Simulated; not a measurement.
## Single-point calculation, with input and output: SnB31N32 (part 1 of 2)

- system: SnB31N32 (defect cell, 64 atoms in the cell)
- method: DFT PBE, scalar-relativistic, plane waves, PAW, spin-polarised

The structure derives from a Materials Project entry.

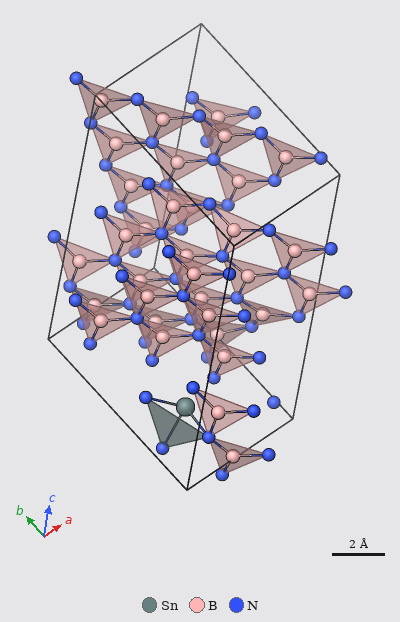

The structure as given in the input (polyhedral view of the cell of the calculation, seen at an oblique angle; polyhedra are completed across the faces of the cell). An atom can appear more than once, as a periodic image.

Input file
```yaml
crystal:
  lattice:
    - [0.0, 6.990632, 4.332182]
    - [5.006528, 6.990631, -4.332182]
    - [-5.006528, 6.990632, -4.332183]
  atoms:
    - { symbol: Sn, position: [0.311227841, 0.2750697541, 1.0798944827], spin: 0.08 }
    - { symbol: B, position: [0.5602206578, 0.4895989749, 0.985866037] }
    - { symbol: B, position: [0.6968399132, 0.7640962079, 1.0147863942] }
    - { symbol: B, position: [0.0415146214, 0.9800353474, 0.9783441758] }
    - { symbol: B, position: [0.459358219, 0.2711140057, 0.7631775868] }
    - { symbol: B, position: [0.7991731626, 0.483696006, 0.7318882971] }
    - { symbol: B, position: [-0.0410530335, 0.7694088402, 0.7719417474] }
    - { symbol: B, position: [0.2906516392, 0.9796517535, 0.7282507562] }
    - { symbol: B, position: [0.6916332466, 0.2616841687, 0.5129908259] }
    - { symbol: B, position: [0.0462764735, 0.4825276485, 0.4812580737] }
    - { symbol: B, position: [0.1940651246, 0.7632325887, 0.5152466736] }
    - { symbol: B, position: [0.5450301002, 0.981770467, 0.4804869956] }
    - { symbol: B, position: [-0.0486412746, 0.2722785081, 0.2750557723] }
    - { symbol: B, position: [0.3051656811, 0.4883863173, 0.2369026328] }
    - { symbol: B, position: [0.4361400651, 0.7590707735, 0.2603431534] }
    - { symbol: B, position: [0.7952896358, 0.9818601777, 0.2300312337] }
    - { symbol: B, position: [0.8045535222, 0.2351119651, 0.9835755114] }
    - { symbol: B, position: [-0.0345544507, 0.5290957194, 1.0299539025] }
    - { symbol: B, position: [0.2945150449, 0.7318748617, 0.9799286943] }
    - { symbol: B, position: [0.4358602884, 1.0038420984, 1.0097496579] }
    - { symbol: B, position: [0.0440899093, 0.2309547713, 0.7299492986] }
    - { symbol: B, position: [0.2211925903, 0.5283306485, 0.7711655951] }
    - { symbol: B, position: [0.5455471436, 0.7321395824, 0.7302647899] }
    - { symbol: B, position: [0.6992472685, 1.0157157672, 0.766974568] }
    - { symbol: B, position: [0.2998057269, 0.2339702941, 0.4842680482] }
    - { symbol: B, position: [0.4429452867, 0.513574961, 0.5127664732] }
    - { symbol: B, position: [0.7923441955, 0.7305728686, 0.478871052] }
    - { symbol: B, position: [-0.0501728067, 1.0158970439, 0.5169436692] }
    - { symbol: B, position: [0.5600498374, 0.237979749, 0.2378122337] }
    - { symbol: B, position: [0.6939885329, 0.514629352, 0.2647177035] }
    - { symbol: B, position: [0.0431385839, 0.7310310439, 0.2293353984] }
    - { symbol: B, position: [0.184532709, 1.0041734768, 0.2617356891] }
    - { symbol: "N", position: [0.5298122546, 0.0982520781, 0.8490290288] }
    - { symbol: "N", position: [0.8821180453, 0.3168979587, 0.8152320819] }
    - { symbol: "N", position: [0.0545528123, 0.6096275312, 0.8611713448] }
    - { symbol: "N", position: [0.3755539255, 0.8133904979, 0.8122076422] }
    - { symbol: "N", position: [0.782330291, 0.0989366042, 0.6000533509] }
    - { symbol: "N", position: [0.1290813837, 0.315524033, 0.5641819652] }
    - { symbol: "N", position: [0.2813895135, 0.6003000987, 0.5977742994] }
    - { symbol: "N", position: [0.6253416875, 0.8137940728, 0.5620600482] }
    - { symbol: "N", position: [0.0318973191, 0.0990026559, 0.3492678152] }
    - { symbol: "N", position: [0.3922430431, 0.3224186678, 0.3220308751], spin: 0.04 }
    - { symbol: "N", position: [0.5239021053, 0.5958368658, 0.3456115235] }
    - { symbol: "N", position: [0.8741575936, 0.8133179035, 0.311492443] }
    - { symbol: "N", position: [0.2635127138, 0.0758299104, 0.0934952282], spin: 0.07 }
    - { symbol: "N", position: [0.6478139555, 0.3239976069, 0.0716921624], spin: 0.04 }
    - { symbol: "N", position: [0.7821331543, 0.6017110278, 0.1010658531] }
    - { symbol: "N", position: [0.1240768166, 0.8125497719, 0.0614487647] }
    - { symbol: "N", position: [0.1230284673, 0.0624207573, 0.8108362409] }
    - { symbol: "N", position: [0.3319599302, 0.375605981, 0.8427785229], spin: 0.04 }
    - { symbol: "N", position: [0.6361262746, 0.5691921235, 0.8168747326] }
    - { symbol: "N", position: [0.785943249, 0.8504946958, 0.851518425] }
    - { symbol: "N", position: [0.3773785001, 0.0647094004, 0.5631005816] }
    - { symbol: "N", position: [0.5251784157, 0.3454609101, 0.5920739847] }
    - { symbol: "N", position: [0.877139779, 0.5646414885, 0.5630643179] }
    - { symbol: "N", position: [0.0346660714, 0.8500339526, 0.6017305609] }
    - { symbol: "N", position: [0.6331316537, 0.0675559614, 0.31601292], spin: 0.01 }
    - { symbol: "N", position: [0.7721717459, 0.346603263, 0.3485498384] }
    - { symbol: "N", position: [0.1318214328, 0.5671511562, 0.3156811618] }
    - { symbol: "N", position: [0.267198793, 0.8389311261, 0.345530416] }
    - { symbol: "N", position: [0.877887961, 0.0651616571, 0.0634015747] }
    - { symbol: "N", position: [0.0452661312, 0.3767350996, 0.1335623326], spin: 0.04 }
    - { symbol: "N", position: [0.3866813338, 0.5686063436, 0.0677515075] }
    - { symbol: "N", position: [0.521013196, 0.8391496351, 0.0926840372] }
magnetization:
  spin_polarized: true
basis:
  ecutwfc: 420
  fft_grid_basis: typed
kpoints:
  mp_grid: { grid: [2, 2, 2] }
hamiltonian:
  xc: pbe
  pseudopotentials: { kind: paw }
scf:
  occupations: { method: gaussian, width: 0.05 }
  n_extra_bands: 23
output:
  forces: true
  stress: false
  eigenvalues: true
  bader: false
  write_density: false
  volumetric_format: npy
  populations: true
  band_densities:
    - { e_range: [-0.87, -0.26] }
    - { e_range: [0.26, 0.87] }
    - { e_range: [-0.37, -0.24] }
    - { e_range: [0.24, 0.4] }
  dos:
    e_range: [-30, 8]
    de: 0.02
    method: { smearing: { sigma: 0.03, scheme: gaussian } }
    projected: { site_lists: { B: [B], "N": ["N"], Sn: [Sn] } }
checkpoint:
  read: start.run
  write: ck
  compress: false
  write_wavefunctions: false
  write_every: 100000
```

Run as:
```bash
dft run input.yaml --threads 4 --pin off --max-ram 10240MiB --backend cpu --events-out ev --progress --plain --runs-dir out
```

Output
```
Warning: the band count 157 (scf.n_extra_bands) hosts the net moment |M| = 0.3200 μB (N_el = 267) but caps the reachable moment at 2·n_bands − N_el = 47.0000 μB, below the 198 bands that the automatic rule leaves for it — a moment growing past the seed, or the majority channel's smearing tail, pins there with fewer empty majority states than that count leaves; raise or omit scf.n_extra_bands unless the cap is intended
Warning: checkpoint.read: spin seed differs: saved 83bbf6cfaf37…, current e4344f4b0a36…; the loaded state replaces the seed-built initial guess (but the starting_ns of a DFT+U solve that opens without the state's occupation matrices), so the run may converge into the producing seed's basin, or, where the symmetry group that follows from this deck's starting moments and starting_ns does not hold the saved magnetisation, lose that magnetisation at its first build. Where atoms have moved since the state was saved, this difference can also decide whether moments are moved with them. A self-consistent run of this deck without the state starts from its starting moments and, under a DFT+U term, its starting_ns
scf.n_extra_bands = 23 over 134 filled bands (N_el = 267.0): the run solves 157 bands
Engine: dft, aarch64-unknown-linux-gnu
Pseudopotentials: kind: paw
Pseudopotential: Sn, paw, valence charge 14, recommended cutoff 420 eV (normal), Sn.paw
Pseudopotential: B, paw, valence charge 3, recommended cutoff 420 eV (normal), B.paw
Pseudopotential: N, paw, valence charge 5, recommended cutoff 420 eV (normal), N.paw
Functional definition: PBE
  parameter kappa = 0.804
  parameter beta = 0.06672455060314922
  exchange = pbe_x(kappa = kappa, mu = beta*pi^2/3)
  correlation = pbe_c(beta = beta)
Crystal: 64 atoms, lattice volume = 606.485 Å³
Basis set: ecut = 420 eV, 11845 PW (Γ), exchange–correlation on 120×144×144 points (8 copies of the dense FFT grid, shifted against one another)
Bands: 157, of which v1, the nominal top of the filled ones, is band 134 counted from 1 (133 counted from 0)
Symmetry: 1 space group operations
Space group: P1 (ITA 1), of the structure as read, at distance tolerance 8.5e-5 Å
Magnetic group: BNS 1.1 (UNI 1), of the structure as read, at distance tolerance 8.5e-5 Å
k-points: 8
Non-local potential: Sn, projectors of the file, l = 0: 2, l = 1: 2, l = 2: 2, l = 3: 2
Non-local potential: B, projectors of the file, l = 0: 2, l = 1: 2, l = 2: 1
Non-local potential: N, projectors of the file, l = 0: 2, l = 1: 2, l = 2: 1
PAW form: soft (Blöchl's): semilocal exchange-correlation on the pseudo side does not see the compensation charge
PAW one-centre angular grid: Sn, 590 points (default); XC on 64 Gauss nodes
PAW one-centre angular grid: B, 110 points (default); XC on 64 Gauss nodes
PAW one-centre angular grid: N, 110 points (default); XC on 64 Gauss nodes
Initial density: read from a saved state, or passed on in memory by an earlier SCF of this step, an earlier step, the calling program or the single point that the run made first
Stability of the state it starts from, as read at its close in the collinear treatment: not read negative (Ritz values of 1 − χ₀K, real part plus size of imaginary part, from 0.85 to 0.88, by its mixing steps under no symmetry); its run was given moments
Starting moments: Σ|m| = 0.32 μB on 7 of 64 sites; this step starts from the density that it was given
Initial wavefunctions: pseudopotential atomic-orbital guess
Functional: x = pbe(κ = 0.804, μ = 0.2195149727645171), c = pbe(β = 0.06672455060314922)
iter 1 solved again at ethr=1.80e-7 eV; its pass at ethr=3.10e-3 eV (dr2=4.82e-4 eV) is discarded
SCF iter   1: F=—  HF=-23218.291995 eV  |F-HF|=—  |Δ(HF+E_count)|=         —  Δρ=6.36e-7 (↑5.62e-7 ↓6.36e-7)  dr2=8.75e-9  dr2_m=2.62e-10  M=1.000 μB ∫|m|=1.077 μB  β_m=0.30  ethr=1.80e-7  ⟨swp⟩=4.0  Hψ=19176  notcnv=0
eigensolver tolerance schedule: the retry pair's looser diagonalisation over-reported the residual by 55031.82 of it (diagonalisation noise at an unbounded share of the residual, at the tolerance the schedule requests for it); recorded, not acted on — ethr = c·dr2/N_el stays at c = 1.0e-1
preconditioner: auto → Resta (q_TF=auto, 2.380 Å⁻¹)  ε∞=4.5  [insulator: Δε(μ)=0.546 eV  Ē_g=13.200 eV  σ=0.050 eV  W_gap=1.00  n_scr=136 (ndim 8)  ℏωp=24.6 eV  f_vac=0.066  D(μ)=0.00/eV (n_scr^D=0)  ε∞_Penn≈4.5]
spin=Collinear: Resta preconditioning applied to the charge; magnetization (m = ρ↑ − ρ↓) channel mixes plain (no charge-response kernel on spin).
SCF iter   2: F=—  HF=-23218.291405 eV  |F-HF|=—  |Δ(HF+E_count)|=   5.90e-4  Δρ=3.73e-7 (↑3.73e-7 ↓3.69e-7)  dr2=2.60e-9  dr2_m=1.82e-10  M=1.000 μB ∫|m|=1.077 μB  β_m=0.29  ethr=3.28e-12  ⟨swp⟩=9.7  Hψ=11678  notcnv=0
SCF iter   3: F=-23218.291405 eV  HF=-23218.291405 eV  |F-HF|=5.75e-10  |Δ(HF+E_count)|=  1.16e-10  Δρ=2.74e-7 (↑2.74e-7 ↓2.65e-7)  dr2=1.42e-9  dr2_m=1.26e-10  M=1.000 μB ∫|m|=1.077 μB  ethr=1.00e-12  ⟨swp⟩=1.0  Hψ=5088  notcnv=0
SCF 1 converged in 3 iterations: F = -23218.291405 eV  dr2 = 1.42e-9
  greatest PAW one-centre occupation: 0.993 electrons in one spin orbital (limit 2), on the Sn atom at site 0 (counted from 0), in its partial waves of l = 2
SCF converged after 3 iterations
Magnetization: 1.0000 μB (134.0000 up, 133.0000 down)
Absolute magnetization: 1.0734 μB (∫|ρ↑−ρ↓|, with the PAW one-centre terms)
Spin contamination: 0.0016 ħ² per cell (⟨S²⟩ above its minimum at these occupations)
Per-site moments (μB) at R_I (Å): [(0.08291707181913258, 0.8227254286585011), (0.00032939681255269025, 0.5935738240769581), (0.0003067495921200291, 0.5895880351055159), (-3.4354547911392055e-5, 0.5959192084115082), (0.0006637456391979889, 0.5824270975837782), (0.00021935861689633163, 0.5955872965137397), (-2.30444793337676e-6, 0.5973391712959192), (-1.1476126706749556e-5, 0.5950755453406869), (0.00038871915041804525, 0.5886648230034123), (0.00025770058829911594, 0.5953712565568313), (0.0003209890919731762, 0.5892456215225231), (-0.00023083120437760346, 0.5954752951304054), (0.0005979740395181982, 0.5827928726964787), (0.00045007548642951, 0.5930574100365218), (0.0002125285663456652, 0.593201367730898), (-0.00024068367538863103, 0.5952667596141474), (0.0008664596715599664, 0.5945851341580985), (0.0015401773163756173, 0.5833199207155192), (0.00024193279332775975, 0.5949015725164662), (0.0010284660751048182, 0.5887441124310344), (2.410298058855404e-5, 0.5954678705517639), (0.0016588738335401518, 0.5826968662652676), (9.100384698809859e-5, 0.5957379940549555), (-0.00010621103456213687, 0.5964072021964177), (0.0009339129800822768, 0.5942449390202837), (0.00019503774659033592, 0.5943823980752646), (8.369791012964469e-5, 0.5958193564754438), (-0.00011178930685799336, 0.5962467426978407), (-0.0014168093008105039, 0.5949359171925476), (0.00030002677599333876, 0.594074656470558), (0.00012834572401776293, 0.5957614084674695), (0.0010167952995322653, 0.5886104762836539), (-0.00014429086575738987, 0.5970767486807376), (0.0005992946633530887, 0.5945851341580985), (0.003177242490536585, 0.5982010021996619), (7.57894908303347e-5, 0.5953853199332125), (0.0004117696749031114, 0.5962467426978407), (0.0006517582968126095, 0.5942449390202837), (0.0019825295876220814, 0.5892456215225231), (0.00015412265116182138, 0.5955426175518586), (7.198054908367078e-5, 0.5974647514799697), (0.03885218846921474, 0.5992983047536702), (0.0008453230711008174, 0.593201367730898), (0.00016085239591246848, 0.5958834252614262), (0.07025680759301528, 0.5886104762836539), (0.03639979617916481, 0.5992626075697998), (0.0021396250151548275, 0.5895880351055159), (0.0010356200451196894, 0.5949015725164662), (0.0013133746731823842, 0.5950755453406869), (0.04277582245216776, 0.5824270975837782), (0.00024013844250558874, 0.5935738240769581), (0.0008128516273124223, 0.5958755937950571), (0.0011470021003141938, 0.5949967745962684), (0.0018520446859137062, 0.5886648230034123), (0.00032485726493744883, 0.5953712565568313), (0.0008093383396541243, 0.5958625731495574), (0.005627886974873496, 0.5949359171925476), (0.0024250338576863135, 0.5890872988444), (0.00038058488080765885, 0.5930574100365218), (0.0007245221083024345, 0.5913764871990324), (0.0018852854127081897, 0.5947742435879636), (0.04010932153692328, 0.5827928726964787), (0.0019412762676873799, 0.5987139979844085), (0.0005627253602624378, 0.5912548580198557)]
Free energy (F): -23218.291405 eV
Harris-Foulkes:  -23218.291405 eV  (|F-HF|=5.75e-10)
Internal energy: -23218.291405 eV  (E = F + TS)
E sigma→0 (E₀):  -23218.291405 eV
Fermi energy:    6.142165 eV
--- Per-component energies (eV) ---
  E_band       = -749.883387
  E_kinetic    = 6019.423504
  E_local      = -12994.936785  (includes V_loc(G=0)·N_el)
  E_nonlocal   = 1810.222745
  E_hartree    = 4614.138875
  E_xc         = -3303.958302
  E_vxc        = -3722.875954  (∫ρ·V_xc dr)
  E_paw        = -10680.205392  (= ΣΔE_a)
  E_vpaw       = -1089.997854  (= ΣTr[D̂ρ^β])
  E_aug_tail   = 0.003197  (compensation charges beyond the density's cutoff)
  E_ewald      = -8682.979245
  E_smearing   = -0.000000  (= −TS)
  E_closure    = -0.000000  (closes the sum)
  Σ components = -23218.291405   (vs F -23218.291405, Δ=0.00e0)
```

Cost: the run behind this (64 atoms in its input, 3 SCF iterations) needed 80 s (wall time) on 4 threads of Arm Neoverse N1, with a peak memory of 3.1 GiB. The machine was shared, so the time is rough. The program was a development build.
